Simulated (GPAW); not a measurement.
# Ti L₃ ELNES/XANES of Li2TiO3 (Immm) from DFT, part 2 of 3

What does one-electron theory with a core hole give for the Ti L₃ edge of Li2TiO3 (Immm)?

GPAW 26.7.0; X-ray absorption from dipole matrix elements to empty bands, plane-wave PAW LDA+U.

So far. Step 2 (Ground state of the crystal): The mesh shows a gap of 2.49 eV, so the hole is first treated in a charged cell, without the excited electron. Step 3 (Spectrum without a core hole, Ti atom 1): Main maxima below 30 eV (height): 1.5 eV (6.40), 3.4 eV (4.35) and 13.7 eV (0.33). At an L edge the dipole rule selects empty d (and weakly s) states on the absorber, and the strong line at the onset measures the empty part of its d band.

## Step 5: Spectrum with FCH, Ti atom 1

The holes are 5.0 Å apart. In GPAW the data set carries the hole's charge, so charge=0 means a charged cell and charge=-1 a neutral one. The excited electron is left out and a uniform background balances the charge. After the field has converged, empty bands are computed with the density fixed and the dipole matrix elements are summed.

Contents of xas.py:

```python
import numpy as np
from ase import Atoms
from ase.parallel import parprint, paropen
from gpaw import GPAW, PW, FermiDirac, Mixer, MixerDif, setup_paths
from gpaw.test import gen
setup_paths.insert(0, '.')
gen('Ti', name='fch2p', xcname='LDA', corehole=(2, 1, 1), write_xml=True)
from gpaw.mpi import world
world.barrier()

atoms = Atoms('Ti2O6Li4',
    cell=[[2.947354, -3.987296, 0],
     [2.947354, 3.987296, 0],
     [-1.473677, 1.993648, 4.536655]],
    scaled_positions=[[0, 0, 0],
     [0.5, 0.5, 0],
     [0.102346, 0.25, 0.704692],
     [0.602346, 0.75, 0.704692],
     [0.397654, 0.25, 0.295308],
     [0.897654, 0.75, 0.295308],
     [0.75, 0.25, 0],
     [0.25, 0.75, 0],
     [0.329996, 0, 0.659992],
     [0.829996, 0.5, 0.659992],
     [0.670004, 0, 0.340008],
     [0.170004, 0.5, 0.340008]],
    pbc=True)
atoms.calc = calc = GPAW(legacy_gpaw=True, mode=PW(500, force_complex_dtype=True), xc='LDA', setups={'Ti': ':d,3', 0: 'fch2p:d,3'},
    kpts={'size': (4, 4, 4), 'gamma': True}, occupations=FermiDirac(0.02),
    charge=0, mixer=Mixer(0.05, 8, 50), maxiter=150,
    convergence={'density': 0.0001, 'eigenstates': 1e-6}, txt='scf.txt')
energy = atoms.get_potential_energy() + calc.get_reference_energy()
ef = calc.get_fermi_level()
out = dict(energy=energy, fermi=ef, forces=atoms.get_forces().tolist())
parprint(f'all-electron energy {energy:.4f} eV, Fermi level {ef:.4f} eV')
ev = np.array([[calc.get_eigenvalues(k, s) for k in range(len(calc.get_ibz_k_points()))] for s in range(calc.get_number_of_spins())])
out['homo'], out['lumo'], out['counts'] = ev[ev < ef].max(), ev[ev > ef].min(), sorted(set((ev < ef).sum((0, 2)).tolist()))
out['filled'] = (ev[:, 0] < ef).sum(1).tolist()

from ase.units import Ha
from gpaw.xas import dipole_matrix_elements
nb = int(calc.get_number_of_electrons() / 2) + 77
top, nb = nb, nb + 8 + nb // 12
nscf = calc.fixed_density(kpts={'size': (5, 5, 5), 'gamma': True}, nbands=nb,
    convergence={'bands': top, 'eigenstates': 5e-3}, maxiter=60, txt='nscf.txt')
cell = atoms.cell.array
ops = [cell.T @ U.T @ np.linalg.inv(cell.T) for U in nscf.wfs.kd.symmetry.op_scc]
filled = [32]  # bands filled in the ground state, by spin
E = np.arange(-6, 34, 0.1)
fwhm = np.interp(E, [4, 25], [0.9, 3.5])
Y, X, zero, highest = 0, 0, 1e9, 1e9
for spin in range(nscf.get_number_of_spins()):
    wfs = nscf.wfs
    mine = wfs.bd.get_slice()  # this rank's bands
    A = dipole_matrix_elements(wfs.setups[0])
    eps = np.zeros((wfs.kd.nibzkpts, nb))
    d = np.zeros((3, A.shape[1], wfs.kd.nibzkpts, nb), complex)
    for kpt in wfs.kpt_u:
        if kpt.s == spin and 0 in kpt.P_ani:
            eps[kpt.k, mine] = kpt.eps_n * Ha
            d[:, :, kpt.k, mine] = (kpt.weight * wfs.nspins / 2) ** 0.5 * np.inner(A, kpt.P_ani[0])
    world.sum(eps)
    world.sum(d)
    T = np.einsum('amkn,bmkn->abkn', d, d.conj()).real
    T = sum(np.einsum('ai,ijkn,bj->abkn', R, T, R) for R in ops) / len(ops)
    empty = np.ones_like(eps, bool) & (np.arange(nb) >= filled[spin])
    zero, highest = min(zero, eps[empty].min()), min(highest, eps[:, top - 1].min())
    lines = [(eps, T, empty)] if spin == 0 else lines + [(eps, T, empty)]
for eps, T, empty in lines:
    f = np.einsum('aakn->akn', T).reshape(3, -1)
    x = eps.ravel() - zero
    w = np.interp(x, E, fwhm) / 2.35482
    g = np.exp(-0.5 * ((E[:, None] - x) / w) ** 2) / (w * (2 * np.pi) ** 0.5)
    Y = Y + (f * empty.ravel()) @ g.T
    X = X + (f * ~empty.ravel()) @ g.T
out.update(E=E.round(2).tolist(), xas=Y.tolist(), xes=X.tolist(), zero=zero, valid=highest - zero, nk=len(eps), nb=nb)
for i in range(0, len(E), 10):
    parprint(f'{E[i]:7.2f}', *(f'{v:10.3e}' for v in Y[:, i]))
import json
with paropen('out.json', 'w') as f:
    json.dump(out, f)
```

On the command line:

```bash
$ OMP_NUM_THREADS=1 mpirun -n 4 gpaw python xas.py
```

Numbers of over 12 decimals in the logs are rounded to 6 here.

What it wrote:

```text
Input parameters:
  convergence: {density: 0.0001,
                eigenstates: 1e-06}
  kpts: {gamma: True,
         size: (4, 4, 4)}
  maxiter: 150
  mixer: {backend: pulay,
          beta: 0.05,
          method: separate,
          nmaxold: 8,
          weight: 50}
  mode: {ecut: 500.0,
         force_complex_dtype: True,
         name: pw}
  occupations: {fixmagmom: False,
                name: fermi-dirac,
                width: 0.02}
  setups: {0: fch2p:d,3,
           Ti: :d,3}

Initialize ...

[... PAW data sets ...]

Reference energy: -58845.342349  # eV

Spin-paired calculation

[... convergence settings ...]
Symmetries present (total): 4
  [... symmetry matrices ...]

64 k-points: 4 x 4 x 4 Monkhorst-Pack grid + [1/8,1/8,1/8]
24 k-points in the irreducible part of the Brillouin zone
       k-points in crystal coordinates                weights
   0:     0.00000000    0.00000000    0.00000000          1/64
   1:     0.00000000    0.00000000    0.25000000          2/64
   2:     0.00000000    0.00000000    0.50000000          1/64
   3:     0.00000000    0.25000000    0.00000000          2/64
   4:     0.00000000    0.25000000    0.25000000          4/64
   5:     0.00000000    0.25000000    0.50000000          2/64
   6:     0.00000000    0.50000000    0.00000000          1/64
   7:     0.00000000    0.50000000    0.25000000          2/64
   8:     0.00000000    0.50000000    0.50000000          1/64
   9:     0.25000000   -0.25000000    0.00000000          4/64
          ...
  23:     0.50000000    0.50000000    0.50000000          2/64

Wave functions: Plane wave expansion
  Cutoff energy: 500.000 eV
  Number of coefficients (min, max): 2689, 2727
  Pulay-stress correction: 0.000000 eV/Ang^3 (de/decut=0.000000)
  Using FFTW library
  Wavefunction extrapolation:
    Improved wavefunction reuse through dual PAW basis

Occupation numbers: Fermi-Dirac:
  width: 0.0200  # eV

Eigensolver
   Davidson(niter=2)

Densities:
  Coarse grid: 27*27*27 grid
  Fine grid: 54*54*54 grid
  Total Charge: 1.000000

Density mixing:
  Method: separate
  Backend: pulay
  Linear mixing parameter: 0.05
  old densities: 8
  Width of damping distribution: 1.1
  Damping of long wavelength oscillations: 50

[... Hamiltonian set-up ...]
Number of atoms: 12
Number of atomic orbitals: 66
Number of bands in calculation: 43
Number of valence electrons: 64
Bands to converge: occupied

... initialized

Initializing position-dependent things.

Density initialized from atomic densities
Creating initial wave functions:
  43 bands from LCAO basis set

          O      O
        Li      Li
             Li
            O       O
           Li    O
        Ti      Ti
               O

Atomic positions and initial magnetic moments

Positions:
   0 Ti     0.000000    0.000000    0.000000    ( 0.0000,  0.0000,  0.0000)
   1 Ti     2.947354    0.000000    0.000000    ( 0.0000,  0.0000,  0.0000)
   2 O      0.000000    1.993648    3.196944    ( 0.0000,  0.0000,  0.0000)
   3 O      2.947354    1.993648    3.196944    ( 0.0000,  0.0000,  0.0000)
   4 O      1.473677    0.000000    1.339711    ( 0.0000,  0.0000,  0.0000)
   5 O      4.421031    0.000000    1.339711    ( 0.0000,  0.0000,  0.0000)
   6 O      2.947354   -1.993648    0.000000    ( 0.0000,  0.0000,  0.0000)
   7 O      2.947354    1.993648    0.000000    ( 0.0000,  0.0000,  0.0000)
   8 Li     0.000000    0.000000    2.994156    ( 0.0000,  0.0000,  0.0000)
   9 Li     2.947354    0.000000    2.994156    ( 0.0000,  0.0000,  0.0000)
  10 Li     1.473677   -1.993648    1.542499    ( 0.0000,  0.0000,  0.0000)
  11 Li     1.473677    1.993648    1.542499    ( 0.0000,  0.0000,  0.0000)

Unit cell:
           periodic     x           y           z      points  spacing
  1. axis:    yes    2.947354   -3.987296    0.000000    27     0.1556
  2. axis:    yes    2.947354    3.987296    0.000000    27     0.1756
  3. axis:    yes   -1.473677    1.993648    4.536655    27     0.1680

  Lengths:   4.958369   4.958369   5.169874
  Angles:   81.913693 118.655658 107.057402

Effective grid spacing dv^(1/3) = 0.1756

iter:   1  -106.725158
iter:   2  -104.756479   -1.26  -1.02
iter:   3   -99.733322   -0.41  -1.07
iter:   4   -99.751869   -1.47  -1.35
iter:   5  -100.012407   -1.80  -1.39
iter:   6  -100.253553   -1.15  -1.59
iter:   7   -99.898877   -2.50  -1.76
iter:   8   -99.887812   -3.68  -2.02
iter:   9   -99.884608c  -3.43  -2.04
iter:  10   -99.899595c  -1.95  -2.08
iter:  11   -99.793031   -2.97  -2.08
iter:  12   -99.790477   -3.96  -2.73
iter:  13   -99.791375c  -5.30  -2.99
iter:  14   -99.789724c  -4.43  -2.90
iter:  15   -99.789615c  -5.01  -3.40
iter:  16   -99.789617c  -6.08c -3.91
iter:  17   -99.789616c  -6.52c -3.96
iter:  18   -99.789617c  -7.31c -4.20c

Converged after 18 iterations.

Dipole moment: (0.000000, 0.000000, -0.000000) |e|*Ang

Energy contributions relative to reference atoms: (reference = -58845.342349)

Kinetic:        +30.181021
Potential:      -58.694470
External:        +0.000000
XC:             -71.450195
Entropy (-ST):   -0.000000
Local:           +0.174027
SIC:             +0.000000
--------------------------
Free energy:    -99.789617
Extrapolated:   -99.789617

Showing only first 2 kpts
 Kpt  Band  Eigenvalues  Occupancy
  0    30      3.33517    2.00000
  0    31      3.56634    2.00000
  0    32      4.84758    0.00000
  0    33      4.87019    0.00000

  1    30      3.32176    2.00000
  1    31      3.55800    2.00000
  1    32      4.81923    0.00000
[...]
Fermi level: 3.99844

Gap: 0.932 eV
Transition (v -> c):
  (s=0, k=0, n=31, [0.00, 0.00, 0.00]) -> (s=0, k=23, n=32, [0.50, 0.50, 0.50])
Direct/indirect transitions are different
Direct gap: 0.996 eV
Transition at: (s=0, k=23, n=31, [0.50, 0.50, 0.50])

Forces in eV/Ang:
  0 Ti    0.00000    0.00000    0.00000
  1 Ti    0.00000    0.00000    0.00000
  2 O    -0.73819    0.01518    1.10604
  3 O     0.73819   -0.01518    1.10604
  4 O    -0.73819    0.01518   -1.10604
  5 O     0.73819   -0.01518   -1.10604
  6 O     0.00742   -1.12714    0.00000
  7 O    -0.00742    1.12714    0.00000
  8 Li    0.00000    0.00000   -0.08098
  9 Li    0.00000    0.00000    0.01934
 10 Li    0.00000    0.00000    0.08098
 11 Li    0.00000    0.00000   -0.01934
Scalar-relativistic atomic LDA calculation for Ti (Titanium, Z=22)
Core hole in 2p state (2p occupation: 5.0)
600 radial gridpoints.
|------------------------------------------------|
|------------------------------------------------|
[... the atom generator's iteration count ...]

Energy contributions:
-------------------------
Kinetic:     +840.951808
XC:           -38.159691
Potential:  -1637.204215
-------------------------
Total:       -834.412098

state      eigenvalue         ekin         rmax
-----------------------------------------------
1s^2.0 :  -181.064528   235.325042        0.046
2s^2.0 :   -21.363941    42.104594        0.267
2p^5.0 :   -18.159148    41.016682        0.216
3s^2.0 :    -2.935989     9.285554        0.841
3p^6.0 :    -2.056013     8.135234        0.857
3d^2.0 :    -0.698827     5.453742        0.842
4s^2.0 :    -0.456177     1.359564        2.533
4p^0.0 :    -0.296469     0.971318        2.997
-----------------------------------------------
(units: Bohr and Hartree)

Generating PAW setup
Kinetic energy of the core from tauc = 764.206873
Cutoffs:
rc(s)=2.400
rc(p)=2.000
rc(d)=2.000
rc(vbar)=1.800
rc(comp)=2.300
rc(nct)=2.400

Kinetic energy of the core states: 759.942682
Charge: 1.0
Core electrons: 9.0
Valence electrons: 12.0
Pseudo-core charge: 0.000000
Shape function alpha=1.890
Pseudo-electron charge 5.471253
state    eigenvalue         norm
--------------------------------
3s(2) :    -2.935989     0.238035
4s(2) :    -0.456177     1.015353
3p(6) :    -2.056013     0.358445
4p(0) :    -0.296469     0.966031
3d(2) :    -0.698827     0.406904
*d    :     0.301173
--------------------------------

Diagonalizing with gridspacing h=0.050

state   all-electron     PAW
-------------------------------
3s:      -2.935989    -2.936286
3p:      -2.056013    -2.056677
3d:      -0.698827    -0.699422
*f:                   -0.027292
-------------------------------
all-electron energy -58945.1320 eV, Fermi level 3.9984 eV
[...]
31.00  1.902e-04  2.187e-04  1.819e-04
  32.00  2.184e-04  2.400e-04  2.036e-04
  33.00  2.578e-04  2.645e-04  2.457e-04
```

Elapsed: 54 s, on 4 MPI ranks of Intel Xeon Platinum 8559C (Emerald Rapids), shared host; peak memory 0.37 GiB; 3.6 min of CPU time.

The Ti L₃ spectrum, Ti atom 1, full core hole (charged cell) (energy from the lowest empty level; intensity scaled to a mean of 1 over the first 20 eV; polarised curves are means over the symmetry-equivalent atoms):

```tsv
E (eV)	isotropic	ε ∥ x	ε ∥ y	ε ∥ z
-2.0	0.00	0.00	0.00	0.00
-0.5	0.71	0.54	0.70	0.88
1.0	5.14	4.95	5.58	4.90
2.5	5.86	7.02	4.31	6.24
4.0	0.09	0.04	0.14	0.10
5.5	0.27	0.12	0.56	0.13
7.0	0.01	0.01	0.01	0.02
8.5	0.07	0.07	0.05	0.08
10.0	0.09	0.09	0.07	0.10
11.5	0.14	0.14	0.11	0.16
13.0	0.23	0.22	0.23	0.24
14.5	0.29	0.31	0.32	0.23
16.0	0.26	0.25	0.27	0.26
17.5	0.18	0.18	0.16	0.22
19.0	0.19	0.20	0.16	0.21
20.5	0.25	0.25	0.23	0.26
22.0	0.27	0.25	0.27	0.28
23.5	0.27	0.25	0.28	0.27
25.0	0.29	0.28	0.30	0.28
26.5	0.31	0.32	0.32	0.30
28.0	0.30	0.31	0.32	0.28
29.5	0.26	0.25	0.29	0.24
31.0	0.26	0.25	0.29	0.24
```

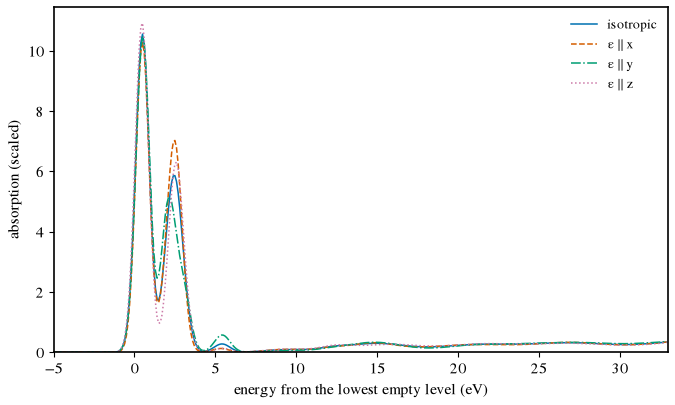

The Ti L₃ edge, Ti atom 1, full core hole (charged cell): main maxima at 0.5 and 2.5 eV.

Main maxima below 30 eV (height): 0.5 eV (10.55) and 2.5 eV (5.86). 

The hole costs E(hole) − E(ground) = 453.21 eV, and the lowest empty level of the hole cell on the spectrum's mesh lies at 4.61 eV, which puts the zero at 457.82 eV. Two terms are added: -1.48 eV, since the hole is spin-paired here and a spin-polarised one costs that much less in the free atom (computed apart); −2.13 eV, a third of the tabulated L₂–L₃ splitting, since the scalar-relativistic hole is their mean. The photon energy is then 454.20 eV. The tabulated edge of the element is 453.8 eV. The functional and the charged cell's background leave an error of a few eV in such absolute values.

## Step 6: Cell without a hole, the energy reference

The cell and mesh change for the next run, so it gets a reference energy of its own.

Contents of scf.py:

```python
import numpy as np
from ase import Atoms
from ase.parallel import parprint, paropen
from gpaw import GPAW, PW, FermiDirac, Mixer, MixerDif, setup_paths
from gpaw.test import gen
setup_paths.insert(0, '.')
gen('Ti', name='nch2p', xcname='LDA', corehole=(2, 1, 0), write_xml=True)
from gpaw.mpi import world
world.barrier()

atoms = Atoms('TiO3Li2',
    cell=[[-2.947354, 0, 0],
     [0, 3.987296, 0],
     [1.473677, -1.993648, -4.536655]],
    scaled_positions=[[0, 0, 0],
     [0.647654, 0.147654, 0.295308],
     [0.352346, 0.852346, 0.704692],
     [0, 0.5, 0],
     [0.670004, 0.670004, 0.340008],
     [0.329996, 0.329996, 0.659992]],
    pbc=True)
atoms.calc = calc = GPAW(legacy_gpaw=True, mode=PW(500, force_complex_dtype=True), xc='LDA', setups={'Ti': ':d,3', 0: 'nch2p:d,3'},
    kpts={'size': (6, 6, 6), 'gamma': True}, occupations=FermiDirac(0.02),
    charge=0, mixer=Mixer(0.05, 8, 50), maxiter=150,
    convergence={'density': 0.0001, 'eigenstates': 1e-6}, txt='scf.txt')
energy = atoms.get_potential_energy() + calc.get_reference_energy()
ef = calc.get_fermi_level()
out = dict(energy=energy, fermi=ef, forces=atoms.get_forces().tolist())
parprint(f'all-electron energy {energy:.4f} eV, Fermi level {ef:.4f} eV')
ev = np.array([[calc.get_eigenvalues(k, s) for k in range(len(calc.get_ibz_k_points()))] for s in range(calc.get_number_of_spins())])
out['homo'], out['lumo'], out['counts'] = ev[ev < ef].max(), ev[ev > ef].min(), sorted(set((ev < ef).sum((0, 2)).tolist()))
out['filled'] = (ev[:, 0] < ef).sum(1).tolist()
import json
with paropen('out.json', 'w') as f:
    json.dump(out, f)
```

On the command line:

```bash
$ OMP_NUM_THREADS=1 mpirun -n 4 gpaw python scf.py
```

What it wrote:

```text
Input parameters:
  convergence: {density: 0.0001,
                eigenstates: 1e-06}
  kpts: {gamma: True,
         size: (6, 6, 6)}
  maxiter: 150
  mixer: {backend: pulay,
          beta: 0.05,
          method: separate,
          nmaxold: 8,
          weight: 50}
  mode: {ecut: 500.0,
         force_complex_dtype: True,
         name: pw}
  occupations: {fixmagmom: False,
                name: fermi-dirac,
[...]
warnings.warn('Using symmetrized grid: ({},{},{}).\n'.format(*N_c))
<dir> UserWarning: Using symmetrized grid: (27,27,27).

  warnings.warn('Using symmetrized grid: ({},{},{}).\n'.format(*N_c))
<dir> UserWarning: Initial realspace grid (16,21,27) inconsistent with symmetries.
  warnings.warn(
<dir> UserWarning: Using symmetrized grid: (27,27,27).

  warnings.warn('Using symmetrized grid: ({},{},{}).\n'.format(*N_c))
all-electron energy -29699.1742 eV, Fermi level 5.3453 eV
[key lines of the parts left out:]
Converged after 17 iterations.
Dipole moment: (0.000000, -0.000000, 0.000000) |e|*Ang
Free energy:    -42.283319
Fermi level: 5.34528
```

Run time: 16 s. Hardware: 4 MPI ranks; peak memory 0.22 GiB; 63 s of CPU time.

(Continued in part 3 of 3.)

[Banner, clock and machine lines of the logs are left out without a mark of their own.]

[Logs are printed without paths, hosts, clocks, repeated set-up lines and the standing remarks that a program may print on its own settings, such as how far it seeks lower states.]

[Hosts, paths, dates, database ids (printed as entryN), source tags and the programs' standing remarks are cut or masked in the printed files.]

[Lists of maxima count a maximum above −3 eV only where it reaches 4 % of the highest in the window and stands out from its surroundings by 2 % of it (1.5 % where it reaches 55 %); shoulders and weaker maxima are passed over, and of the rest the first, up to two pre-edge ones and the few strongest are named.]
